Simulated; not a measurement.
# Formation energy of In_Ca in CaF₂

In on a Ca site (In_Ca) in CaF₂ (Fm3̄m), in a supercell of 81 atoms. The energies are PBEsol results of an electronic-structure code. Formation energies are given with chemical potentials of the pure elements. For Ca that is the Ca-rich limit. Other conditions shift all charge states alike, by an amount that depends on the compounds of In too. The solid line is the lowest formation energy, dotted lines continue each charge state, and the slope is the charge.

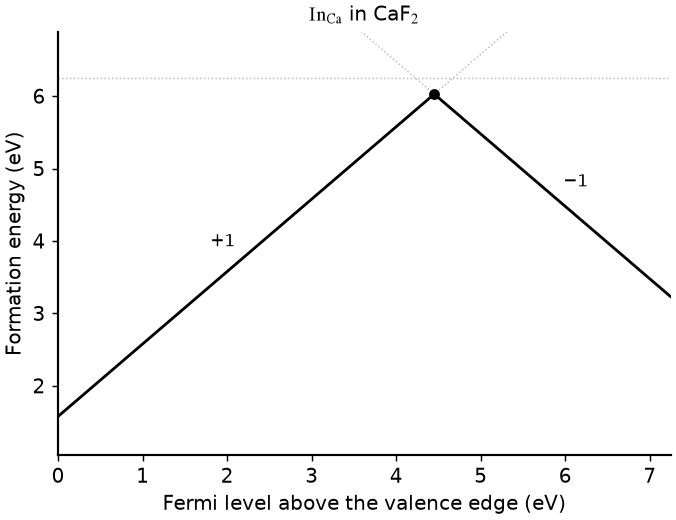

**Which charge state is the lowest with the Fermi level 5.8 eV above the valence edge, and what does the defect cost there?** −1, at 4.68 eV.

**Where is the level ε(+1/−1)?** 4.45 eV above the valence edge, which is 2.80 eV below the conduction edge.

**Does it act as a donor or an acceptor when the Fermi level is in the middle of the gap?** As a donor: it is positively charged.

Charge states from +1 to −1 were run. Charged states carry corrections for the periodic images and the potential's zero, of up to 0.25 eV. The gap of 7.25 eV is that of PBEsol, which is as a rule too small; with a hybrid functional levels can move by an eV or more too. In is taken from the pure element. If one of its compounds is more stable under these conditions, the defect costs more, by the same amount in every charge state.

Unless a measurement is named, the values are calculated.

Wall times in the study that this comes from, which may hold more runs than are used here, all on 4 threads of Arm Neoverse V1, shared host:

| run | level | formula | atoms | charge | k-mesh | cutoff | runs | wall time |
| --- | --- | --- | --- | --- | --- | --- | --- | --- |
| relaxation of atoms | PBEsol | Ca26InF54 | 81 | -1 | 1×1×1 | 420 eV | 1 | 2.1 min |
| relaxation of atoms | PBEsol, spin-polarised | Ca26InF54 | 81 | 0 | 1×1×1 | 420 eV | 1 | 3.3 min |
| relaxation of atoms | PBEsol | Ca26InF54 | 81 | +1 | 1×1×1 | 420 eV | 1 | 96 s |
| relaxation of atoms | PBEsol | CaF2 | 3 in the unit cell | 0 | 1×1×1 | 420 eV | 1 | 25 s |
| SCF and bands | PBEsol | CaF2 | 3 | 0 | 9×9×9 | 420 eV | 2 | 1 s each |
| SCF, from a saved state | PBEsol | Ca26InF54 | 81 | -1 | 2×2×2 | 420 eV | 1 | 2.9 min |
| SCF, from a saved state | PBEsol, spin-polarised | Ca26InF54 | 81 | 0 | 2×2×2 | 420 eV | 2 | 6.9 to 7 min each |
| SCF and fields at the nuclei, from a saved state | PBEsol, spin-polarised | Ca26InF54 | 81 | 0 | 2×2×2 | 420 eV | 1 | 5.4 min |
| SCF, from a saved state | PBEsol | Ca26InF54 | 81 | +1 | 2×2×2 | 420 eV | 1 | 2.8 min |
| SCF | PBEsol | CaF2 | 81 | 0 | 2×2×2 | 420 eV | 1 | 47 s |
| place-levels (post-processing) | PBEsol | Ca26InF54 | 81 | 0 | – | – | 1 | 0.48 s |

Each time is that of one step. Some steps read the files of earlier runs, which need not all be listed here.
